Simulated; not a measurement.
# SiPO (quartet): PBE, BLYP, r2SCAN, B97M-V, PBE0, B3LYP over vertical spin and charge gaps, def2-QZVPP

Aim: run SiPO (quartet) with these functionals over vertical spin and charge gaps, and hold them against the top wave-function level at the same points.

The runs use an electronic-structure code, Gaussian basis; def2-QZVPP, all electrons in the functionals.

The runs, in order: PBE, BLYP, r2SCAN, B97M-V, PBE0, B3LYP, at charge 0, quartet; charge 0, doublet; charge 0, sextet; charge 1, triplet; charge 1, quintet.

## 1. The geometry

The geometry is a PBE0/def2-TZVP stationary point (not a proven minimum).

3 atoms, charge 0, spin multiplicity 4.

Atoms are counted from 1 here; the program's logs count them from 0.

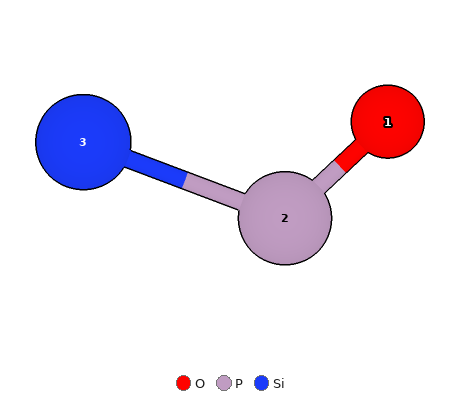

The structure; oxygen red, phosphorus pink, silicon blue; atoms are numbered from 1 in the order of the file.

Coordinates:

```xyz
3
OPSi
O     0.0000   -0.6220    1.6032
P     0.0000    0.4735    0.6015
Si    0.0000   -0.1679   -1.5766
```

No dispersion term is added; B97M-V holds VV10 nonlocal correlation. B3LYP takes the VWN-RPA correlation.

The geometry shown and the zero of energy belong to the point charge 0, quartet. The yardstick, UCCSD(T), and other wave-function levels (R restricted, U unrestricted, valence and pair active spaces) come from earlier runs.

## 2. PBE, charge 0, quartet

The input, in.yaml:

```yaml
crystal:
  periodic: [false, false, false]
  atoms:
    - {symbol: O, position_ang: [0.000000, -0.621986, 1.603231]}
    - {symbol: P, position_ang: [0.000000, 0.473546, 0.601473]}
    - {symbol: Si, position_ang: [0.000000, -0.167920, -1.576637]}
basis:
  gaussian: {orbitals: "def2-QZVPP.json"}
magnetization: {spin_polarized: true, initial_magnetization: 3}
hamiltonian: {xc: {name: PBE}}
output: {orbitals: {seedname: orbitals}}
```

The run is started by

```
$ dft run in.yaml --threads 1 --pin off --events-out ev --progress --plain --max-ram 2393MiB
```

What it wrote, cut to the lines that bear on the results:

```text
Functional definition: PBE
  name "PBE"
  cite "Perdew, Burke & Ernzerhof, Phys. Rev. Lett. 77, 3865 (1996) doi:10.1103/PhysRevLett.77.3865"
  parent pbe
[...]
873 factors; their error is unknown
[...]
mean field -19202.76982894 eV, -705.6887751088 hartree, gradient 4.7e-5 eV, S^2 3.753802; 3 other end points of the search recorded, 0 dependent functions left out
reference -19202.76986734 eV, -705.6887765197 hartree; 20, 17 occupied and 177, 180 virtual orbitals, 873 factors
Total energy: -19202.76986734 eV, -705.6887765197 hartree
```

It took 6 s on 1 thread of Intel Xeon 6975P-C, shared host; peak memory 0.39 GiB.

From the report: ⟨S²⟩ of the determinant 3.754 (pure quartet: 3.75).

## 3. PBE, charge 0, doublet

in.yaml: that of step 2 with these lines changed.

```diff
@@ -8,3 +8,3 @@
   gaussian: {orbitals: "def2-QZVPP.json"}
-magnetization: {spin_polarized: true, initial_magnetization: 3}
+magnetization: {spin_polarized: true, initial_magnetization: 1}
 hamiltonian: {xc: {name: PBE}}
```

Launched as before.

What it wrote, cut to the lines that bear on the results:

```text
Functional definition: PBE
  name "PBE"
  cite "Perdew, Burke & Ernzerhof, Phys. Rev. Lett. 77, 3865 (1996) doi:10.1103/PhysRevLett.77.3865"
  parent pbe
[...]
873 factors; their error is unknown
[...]
mean field -19202.76175971 eV, -705.6884785698 hartree, gradient 2.7e-6 eV, S^2 1.285005; 18 other end points of the search recorded, 0 dependent functions left out
reference -19202.76179509 eV, -705.6884798700 hartree; 19, 18 occupied and 178, 179 virtual orbitals, 873 factors
Total energy: -19202.76179509 eV, -705.6884798700 hartree
```

Wall time 36 s (1 thread of Intel Xeon 6975P-C, shared host); peak memory 0.52 GiB.

From the report: ⟨S²⟩ of the determinant 1.285 (pure doublet: 0.75). The determinant is far from a pure spin state, so its energy mixes those of several spin states (harmless only where they are near-degenerate, as at dissociation).

From charge 0, quartet: +0.2 kcal/mol.

## 4. PBE, charge 0, sextet

in.yaml: that of step 3 with these lines changed.

```diff
@@ -8,3 +8,3 @@
   gaussian: {orbitals: "def2-QZVPP.json"}
-magnetization: {spin_polarized: true, initial_magnetization: 1}
+magnetization: {spin_polarized: true, initial_magnetization: 5}
 hamiltonian: {xc: {name: PBE}}
```

The command is unchanged.

What it wrote, cut to the lines that bear on the results:

```text
Functional definition: PBE
  name "PBE"
  cite "Perdew, Burke & Ernzerhof, Phys. Rev. Lett. 77, 3865 (1996) doi:10.1103/PhysRevLett.77.3865"
  parent pbe
[...]
873 factors; their error is unknown
[...]
mean field -19198.64517099 eV, -705.5371967248 hartree, gradient 5.6e-5 eV, S^2 8.755066; 4 other end points of the search recorded, 0 dependent functions left out
reference -19198.64520975 eV, -705.5371981491 hartree; 21, 16 occupied and 176, 181 virtual orbitals, 873 factors
Total energy: -19198.64520975 eV, -705.5371981491 hartree
```

Wall time 7.5 s (1 thread of Intel Xeon 6975P-C, shared host); peak memory 0.41 GiB.

From the report: ⟨S²⟩ of the determinant 8.755 (pure sextet: 8.75).

From charge 0, quartet: +95.1 kcal/mol.

## 5. PBE, charge 1, triplet

in.yaml: that of step 4 with these lines changed.

```diff
@@ -8,3 +8,4 @@
   gaussian: {orbitals: "def2-QZVPP.json"}
-magnetization: {spin_polarized: true, initial_magnetization: 5}
+total_charge: 1
+magnetization: {spin_polarized: true, initial_magnetization: 2}
 hamiltonian: {xc: {name: PBE}}
```

The command is unchanged.

What it wrote, cut to the lines that bear on the results:

```text
Functional definition: PBE
  name "PBE"
  cite "Perdew, Burke & Ernzerhof, Phys. Rev. Lett. 77, 3865 (1996) doi:10.1103/PhysRevLett.77.3865"
  parent pbe
[...]
873 factors; their error is unknown
[...]
mean field -19194.63353262 eV, -705.3897717341 hartree, gradient 2.1e-5 eV, S^2 2.008224; 8 other end points of the search recorded, 0 dependent functions left out
reference -19194.63357214 eV, -705.3897731860 hartree; 19, 17 occupied and 178, 180 virtual orbitals, 873 factors
Total energy: -19194.63357214 eV, -705.3897731860 hartree
```

Run time: 10 s. Hardware: 1 thread of Intel Xeon 6975P-C, shared host; peak memory 0.41 GiB.

From the report: ⟨S²⟩ of the determinant 2.008 (pure triplet: 2.00).

From charge 0, quartet: +187.6 kcal/mol.

## 6. PBE, charge 1, quintet

in.yaml: that of step 5 with these lines changed.

```diff
@@ -9,3 +9,3 @@
 total_charge: 1
-magnetization: {spin_polarized: true, initial_magnetization: 2}
+magnetization: {spin_polarized: true, initial_magnetization: 4}
 hamiltonian: {xc: {name: PBE}}
```

Same command.

What it wrote, cut to the lines that bear on the results:

```text
Functional definition: PBE
  name "PBE"
  cite "Perdew, Burke & Ernzerhof, Phys. Rev. Lett. 77, 3865 (1996) doi:10.1103/PhysRevLett.77.3865"
  parent pbe
[...]
873 factors; their error is unknown
[...]
mean field -19191.58461663 eV, -705.2777261379 hartree, gradient 5.1e-5 eV, S^2 6.004069; 8 other end points of the search recorded, 0 dependent functions left out
reference -19191.58465972 eV, -705.2777277215 hartree; 20, 16 occupied and 177, 181 virtual orbitals, 873 factors
Total energy: -19191.58465972 eV, -705.2777277215 hartree
```

Run time: 15 s. Hardware: 1 thread of Intel Xeon 6975P-C, shared host; peak memory 0.5 GiB.

From the report: ⟨S²⟩ of the determinant 6.004 (pure quintet: 6.00).

From charge 0, quartet: +257.9 kcal/mol.

## 7. BLYP, charge 0, quartet

in.yaml: that of step 6 with these lines changed.

```diff
@@ -8,5 +8,3 @@
   gaussian: {orbitals: "def2-QZVPP.json"}
-total_charge: 1
-magnetization: {spin_polarized: true, initial_magnetization: 4}
-hamiltonian: {xc: {name: PBE}}
-output: {orbitals: {seedname: orbitals}}
+magnetization: {spin_polarized: true, initial_magnetization: 3}
+hamiltonian: {xc: {name: BLYP}}
```

The command is unchanged.

What it wrote, cut to the lines that bear on the results:

```text
Functional definition: BLYP
  name "BLYP"
  cite "Becke, Phys. Rev. A 38, 3098 (1988) doi:10.1103/PhysRevA.38.3098"
  cite "Lee, Yang & Parr, Phys. Rev. B 37, 785 (1988) doi:10.1103/PhysRevB.37.785"
[...]
873 factors; their error is unknown
[...]
mean field -19213.11459021 eV, -706.0689380735 hartree, gradient 2.9e-5 eV, S^2 3.753726; 3 other end points of the search recorded, 0 dependent functions left out
reference -19213.11486576 eV, -706.0689481997 hartree; 20, 17 occupied and 177, 180 virtual orbitals, 873 factors
Total energy: -19213.11486576 eV, -706.0689481997 hartree
```

Run time: 6.5 s. Hardware: 1 thread of Intel Xeon 6975P-C, shared host; peak memory 0.4 GiB.

From the report: ⟨S²⟩ of the determinant 3.754 (pure quartet: 3.75).

## 8. BLYP, charge 0, doublet

in.yaml: that of step 7 with these lines changed.

```diff
@@ -8,3 +8,3 @@
   gaussian: {orbitals: "def2-QZVPP.json"}
-magnetization: {spin_polarized: true, initial_magnetization: 3}
+magnetization: {spin_polarized: true, initial_magnetization: 1}
 hamiltonian: {xc: {name: BLYP}}
```

The command is unchanged.

What it wrote, cut to the lines that bear on the results:

```text
Functional definition: BLYP
  name "BLYP"
  cite "Becke, Phys. Rev. A 38, 3098 (1988) doi:10.1103/PhysRevA.38.3098"
  cite "Lee, Yang & Parr, Phys. Rev. B 37, 785 (1988) doi:10.1103/PhysRevB.37.785"
[...]
873 factors; their error is unknown
[...]
mean field -19213.20325158 eV, -706.0721963188 hartree, gradient 2.8e-6 eV, S^2 1.202935; 18 other end points of the search recorded, 0 dependent functions left out
reference -19213.20352559 eV, -706.0722063884 hartree; 19, 18 occupied and 178, 179 virtual orbitals, 873 factors
Total energy: -19213.20352559 eV, -706.0722063884 hartree
```

Wall time 37 s (1 thread of Intel Xeon 6975P-C, shared host); peak memory 0.53 GiB.

From the report: ⟨S²⟩ of the determinant 1.203 (pure doublet: 0.75).

From charge 0, quartet: -2.0 kcal/mol.

## 9. BLYP, charge 0, sextet

in.yaml: that of step 8 with these lines changed.

```diff
@@ -8,3 +8,3 @@
   gaussian: {orbitals: "def2-QZVPP.json"}
-magnetization: {spin_polarized: true, initial_magnetization: 1}
+magnetization: {spin_polarized: true, initial_magnetization: 5}
 hamiltonian: {xc: {name: BLYP}}
```

Launched as before.

What it wrote, cut to the lines that bear on the results:

```text
Functional definition: BLYP
  name "BLYP"
  cite "Becke, Phys. Rev. A 38, 3098 (1988) doi:10.1103/PhysRevA.38.3098"
  cite "Lee, Yang & Parr, Phys. Rev. B 37, 785 (1988) doi:10.1103/PhysRevB.37.785"
[...]
873 factors; their error is unknown
[...]
mean field -19208.69941978 eV, -705.9066835526 hartree, gradient 1.9e-5 eV, S^2 8.755141; 4 other end points of the search recorded, 0 dependent functions left out
reference -19208.69968992 eV, -705.9066934804 hartree; 21, 16 occupied and 176, 181 virtual orbitals, 873 factors
Total energy: -19208.69968992 eV, -705.9066934804 hartree
```

Run time: 7.5 s. Hardware: 1 thread of Intel Xeon 6975P-C, shared host; peak memory 0.41 GiB.

From the report: ⟨S²⟩ of the determinant 8.755 (pure sextet: 8.75).

From charge 0, quartet: +101.8 kcal/mol.

## 10. BLYP, charge 1, triplet

in.yaml: that of step 9 with these lines changed.

```diff
@@ -8,3 +8,4 @@
   gaussian: {orbitals: "def2-QZVPP.json"}
-magnetization: {spin_polarized: true, initial_magnetization: 5}
+total_charge: 1
+magnetization: {spin_polarized: true, initial_magnetization: 2}
 hamiltonian: {xc: {name: BLYP}}
```

The command is unchanged.

What it wrote, cut to the lines that bear on the results:

```text
Functional definition: BLYP
  name "BLYP"
  cite "Becke, Phys. Rev. A 38, 3098 (1988) doi:10.1103/PhysRevA.38.3098"
  cite "Lee, Yang & Parr, Phys. Rev. B 37, 785 (1988) doi:10.1103/PhysRevB.37.785"
[...]
873 factors; their error is unknown
[...]
mean field -19205.24132604 eV, -705.7796009518 hartree, gradient 1.5e-5 eV, S^2 2.006812; 6 other end points of the search recorded, 0 dependent functions left out
reference -19205.24160790 eV, -705.7796113098 hartree; 19, 17 occupied and 178, 180 virtual orbitals, 873 factors
Total energy: -19205.24160790 eV, -705.7796113098 hartree
```

It took 9 s on 1 thread of Intel Xeon 6975P-C, shared host; peak memory 0.41 GiB.

From the report: ⟨S²⟩ of the determinant 2.007 (pure triplet: 2.00).

From charge 0, quartet: +181.6 kcal/mol.

## 11. BLYP, charge 1, quintet

in.yaml: that of step 10 with these lines changed.

```diff
@@ -9,3 +9,3 @@
 total_charge: 1
-magnetization: {spin_polarized: true, initial_magnetization: 2}
+magnetization: {spin_polarized: true, initial_magnetization: 4}
 hamiltonian: {xc: {name: BLYP}}
```

Same command.

What it wrote, cut to the lines that bear on the results:

```text
Functional definition: BLYP
  name "BLYP"
  cite "Becke, Phys. Rev. A 38, 3098 (1988) doi:10.1103/PhysRevA.38.3098"
  cite "Lee, Yang & Parr, Phys. Rev. B 37, 785 (1988) doi:10.1103/PhysRevB.37.785"
[...]
873 factors; their error is unknown
[...]
mean field -19201.92966164 eV, -705.6578995300 hartree, gradient 2.3e-5 eV, S^2 6.004158; 8 other end points of the search recorded, 0 dependent functions left out
reference -19201.92994525 eV, -705.6579099522 hartree; 20, 16 occupied and 177, 181 virtual orbitals, 873 factors
Total energy: -19201.92994525 eV, -705.6579099522 hartree
```

It took 17 s on 1 thread of Intel Xeon 6975P-C, shared host; peak memory 0.5 GiB.

From the report: ⟨S²⟩ of the determinant 6.004 (pure quintet: 6.00).

From charge 0, quartet: +257.9 kcal/mol.

## 12. r2SCAN, charge 0, quartet

in.yaml: that of step 11 with these lines changed.

```diff
@@ -8,4 +8,3 @@
   gaussian: {orbitals: "def2-QZVPP.json"}
-total_charge: 1
-magnetization: {spin_polarized: true, initial_magnetization: 4}
-hamiltonian: {xc: {name: BLYP}}
+magnetization: {spin_polarized: true, initial_magnetization: 3}
+hamiltonian: {xc: {name: r2SCAN}}
```

Launched as before.

What it wrote, cut to the lines that bear on the results:

```text
Functional definition: r2SCAN
  name "r2SCAN"
  cite "Furness, Kaplan, Ning, Perdew & Sun, J. Phys. Chem. Lett. 11, 8208 (2020) doi:10.1021/acs.jpclett.0c02405"
  cite "Furness, Kaplan, Ning, Perdew & Sun, J. Phys. Chem. Lett. 11, 9248 (2020) doi:10.1021/acs.jpclett.0c03077"
  parent r2scan
[...]
873 factors; their error is unknown
[...]
mean field -19210.43345362 eV, -705.9704081210 hartree, gradient 5.6e-5 eV, S^2 3.760426; 3 other end points of the search recorded, 0 dependent functions left out
reference -19210.43346912 eV, -705.9704086906 hartree; 20, 17 occupied and 177, 180 virtual orbitals, 873 factors
Total energy: -19210.43346912 eV, -705.9704086906 hartree
```

Wall time 11 s (1 thread of Intel Xeon 6975P-C, shared host); peak memory 0.45 GiB.

From the report: ⟨S²⟩ of the determinant 3.760 (pure quartet: 3.75).

## 13. r2SCAN, charge 0, doublet

in.yaml: that of step 12 with these lines changed.

```diff
@@ -8,3 +8,3 @@
   gaussian: {orbitals: "def2-QZVPP.json"}
-magnetization: {spin_polarized: true, initial_magnetization: 3}
+magnetization: {spin_polarized: true, initial_magnetization: 1}
 hamiltonian: {xc: {name: r2SCAN}}
```

Same command.

What it wrote, cut to the lines that bear on the results:

```text
Functional definition: r2SCAN
  name "r2SCAN"
  cite "Furness, Kaplan, Ning, Perdew & Sun, J. Phys. Chem. Lett. 11, 8208 (2020) doi:10.1021/acs.jpclett.0c02405"
  cite "Furness, Kaplan, Ning, Perdew & Sun, J. Phys. Chem. Lett. 11, 9248 (2020) doi:10.1021/acs.jpclett.0c03077"
  parent r2scan
[...]
873 factors; their error is unknown
[...]
mean field -19210.42096493 eV, -705.9699491702 hartree, gradient 7.7e-6 eV, S^2 1.449492; 16 other end points of the search recorded, 0 dependent functions left out
reference -19210.42098021 eV, -705.9699497317 hartree; 19, 18 occupied and 178, 179 virtual orbitals, 873 factors
Total energy: -19210.42098021 eV, -705.9699497317 hartree
```

Wall time 92 s (1 thread of Intel Xeon 6975P-C, shared host); peak memory 0.58 GiB.

From the report: ⟨S²⟩ of the determinant 1.449 (pure doublet: 0.75). The determinant is far from a pure spin state, so its energy mixes those of several spin states (harmless only where they are near-degenerate, as at dissociation).

From charge 0, quartet: +0.3 kcal/mol.

## 14. r2SCAN, charge 0, sextet

in.yaml: that of step 13 with these lines changed.

```diff
@@ -8,3 +8,3 @@
   gaussian: {orbitals: "def2-QZVPP.json"}
-magnetization: {spin_polarized: true, initial_magnetization: 1}
+magnetization: {spin_polarized: true, initial_magnetization: 5}
 hamiltonian: {xc: {name: r2SCAN}}
```

Launched as before.

What it wrote, cut to the lines that bear on the results:

```text
Functional definition: r2SCAN
  name "r2SCAN"
  cite "Furness, Kaplan, Ning, Perdew & Sun, J. Phys. Chem. Lett. 11, 8208 (2020) doi:10.1021/acs.jpclett.0c02405"
  cite "Furness, Kaplan, Ning, Perdew & Sun, J. Phys. Chem. Lett. 11, 9248 (2020) doi:10.1021/acs.jpclett.0c03077"
  parent r2scan
[...]
873 factors; their error is unknown
[...]
mean field -19206.71016080 eV, -705.8335796336 hartree, gradient 4.9e-5 eV, S^2 8.763272; 0 other end points of the search recorded, 0 dependent functions left out
reference -19206.71017650 eV, -705.8335802105 hartree; 21, 16 occupied and 176, 181 virtual orbitals, 873 factors
Total energy: -19206.71017650 eV, -705.8335802105 hartree
```

Wall time 5.5 s (1 thread of Intel Xeon 6975P-C, shared host); peak memory 0.29 GiB.

From the report: ⟨S²⟩ of the determinant 8.763 (pure sextet: 8.75).

From charge 0, quartet: +85.9 kcal/mol.

## 15. r2SCAN, charge 1, triplet

in.yaml: that of step 14 with these lines changed.

```diff
@@ -8,3 +8,4 @@
   gaussian: {orbitals: "def2-QZVPP.json"}
-magnetization: {spin_polarized: true, initial_magnetization: 5}
+total_charge: 1
+magnetization: {spin_polarized: true, initial_magnetization: 2}
 hamiltonian: {xc: {name: r2SCAN}}
```

Launched as before.

What it wrote, cut to the lines that bear on the results:

```text
Functional definition: r2SCAN
  name "r2SCAN"
  cite "Furness, Kaplan, Ning, Perdew & Sun, J. Phys. Chem. Lett. 11, 8208 (2020) doi:10.1021/acs.jpclett.0c02405"
  cite "Furness, Kaplan, Ning, Perdew & Sun, J. Phys. Chem. Lett. 11, 9248 (2020) doi:10.1021/acs.jpclett.0c03077"
  parent r2scan
[...]
873 factors; their error is unknown
[...]
mean field -19202.16910692 eV, -705.6666989815 hartree, gradient 5.8e-5 eV, S^2 2.028288; 8 other end points of the search recorded, 0 dependent functions left out
reference -19202.16912206 eV, -705.6666995378 hartree; 19, 17 occupied and 178, 180 virtual orbitals, 873 factors
Total energy: -19202.16912206 eV, -705.6666995378 hartree
```

Wall time 23 s (1 thread of Intel Xeon 6975P-C, shared host); peak memory 0.49 GiB.

From the report: ⟨S²⟩ of the determinant 2.028 (pure triplet: 2.00).

From charge 0, quartet: +190.6 kcal/mol.

## 16. r2SCAN, charge 1, quintet

in.yaml: that of step 15 with these lines changed.

```diff
@@ -9,3 +9,3 @@
 total_charge: 1
-magnetization: {spin_polarized: true, initial_magnetization: 2}
+magnetization: {spin_polarized: true, initial_magnetization: 4}
 hamiltonian: {xc: {name: r2SCAN}}
```

The command is unchanged.

What it wrote, cut to the lines that bear on the results:

```text
Functional definition: r2SCAN
  name "r2SCAN"
  cite "Furness, Kaplan, Ning, Perdew & Sun, J. Phys. Chem. Lett. 11, 8208 (2020) doi:10.1021/acs.jpclett.0c02405"
  cite "Furness, Kaplan, Ning, Perdew & Sun, J. Phys. Chem. Lett. 11, 9248 (2020) doi:10.1021/acs.jpclett.0c03077"
  parent r2scan
[...]
873 factors; their error is unknown
[...]
mean field -19199.42776691 eV, -705.5659565946 hartree, gradient 2.7e-5 eV, S^2 6.011110; 3 other end points of the search recorded, 0 dependent functions left out
reference -19199.42778367 eV, -705.5659572101 hartree; 20, 16 occupied and 177, 181 virtual orbitals, 873 factors
Total energy: -19199.42778367 eV, -705.5659572101 hartree
```

Run time: 12 s. Hardware: 1 thread of Intel Xeon 6975P-C, shared host; peak memory 0.45 GiB.

From the report: ⟨S²⟩ of the determinant 6.011 (pure quintet: 6.00).

From charge 0, quartet: +253.8 kcal/mol.

## 17. B97M-V, charge 0, quartet

in.yaml: that of step 16 with these lines changed.

```diff
@@ -8,4 +8,3 @@
   gaussian: {orbitals: "def2-QZVPP.json"}
-total_charge: 1
-magnetization: {spin_polarized: true, initial_magnetization: 4}
-hamiltonian: {xc: {name: r2SCAN}}
+magnetization: {spin_polarized: true, initial_magnetization: 3}
+hamiltonian: {xc: {name: B97M-V}}
```

Same command.

What it wrote, cut to the lines that bear on the results:

```text
Functional definition: B97M-V
  name "B97M-V"
  cite "Mardirossian & Head-Gordon, J. Chem. Phys. 142, 074111 (2015) doi:10.1063/1.4907719"
  cite "Becke, J. Chem. Phys. 107, 8554 (1997) doi:10.1063/1.475007"
  cite "Vydrov & Van Voorhis, J. Chem. Phys. 133, 244103 (2010) doi:10.1063/1.3521275"
  # Of w^i u^j: cxij and so on, Table III.
[...]
  gx(w, u) = cx00 + cx01*u + cx02*u^2 + (cx10 + cx11*u)*w
[...]
  gos(w, u) = cos00 + cos01*u + cos03*u^3 + cos10*w + cos32*w^3*u^2
[...]
      + integral(e_c_pw_mod_opposite_spin*gos(b97_w_opposite, b97_u_opposite)) + vv10(b, c)
873 factors; their error is unknown
[...]
mean field -19207.54044279 eV, -705.8640919338 hartree, gradient 7.6e-5 eV, S^2 3.757604; 3 other end points of the search recorded, 0 dependent functions left out
reference -19207.54049658 eV, -705.8640939109 hartree; 20, 17 occupied and 177, 180 virtual orbitals, 873 factors
Total energy: -19207.54049658 eV, -705.8640939109 hartree
```

Run time: 16 s. Hardware: 1 thread of Intel Xeon 6975P-C, shared host; peak memory 0.51 GiB.

From the report: ⟨S²⟩ of the determinant 3.758 (pure quartet: 3.75).

## 18. B97M-V, charge 0, doublet

in.yaml: that of step 17 with these lines changed.

```diff
@@ -8,3 +8,3 @@
   gaussian: {orbitals: "def2-QZVPP.json"}
-magnetization: {spin_polarized: true, initial_magnetization: 3}
+magnetization: {spin_polarized: true, initial_magnetization: 1}
 hamiltonian: {xc: {name: B97M-V}}
```

Same command.

What it wrote, cut to the lines that bear on the results:

```text
Functional definition: B97M-V
  name "B97M-V"
  cite "Mardirossian & Head-Gordon, J. Chem. Phys. 142, 074111 (2015) doi:10.1063/1.4907719"
  cite "Becke, J. Chem. Phys. 107, 8554 (1997) doi:10.1063/1.475007"
  cite "Vydrov & Van Voorhis, J. Chem. Phys. 133, 244103 (2010) doi:10.1063/1.3521275"
  # Of w^i u^j: cxij and so on, Table III.
[...]
  gx(w, u) = cx00 + cx01*u + cx02*u^2 + (cx10 + cx11*u)*w
[...]
  gos(w, u) = cos00 + cos01*u + cos03*u^3 + cos10*w + cos32*w^3*u^2
[...]
      + integral(e_c_pw_mod_opposite_spin*gos(b97_w_opposite, b97_u_opposite)) + vv10(b, c)
873 factors; their error is unknown
[...]
mean field -19207.60955738 eV, -705.8666318485 hartree, gradient 3.5e-6 eV, S^2 1.146549; 7 other end points of the search recorded, 0 dependent functions left out
reference -19207.60960916 eV, -705.8666337512 hartree; 19, 18 occupied and 178, 179 virtual orbitals, 873 factors
Total energy: -19207.60960916 eV, -705.8666337512 hartree
```

Wall time 2.4 min (1 thread of Intel Xeon 6975P-C, shared host); peak memory 0.65 GiB.

From the report: ⟨S²⟩ of the determinant 1.147 (pure doublet: 0.75).

From charge 0, quartet: -1.6 kcal/mol.

[end of part 1 of 2]
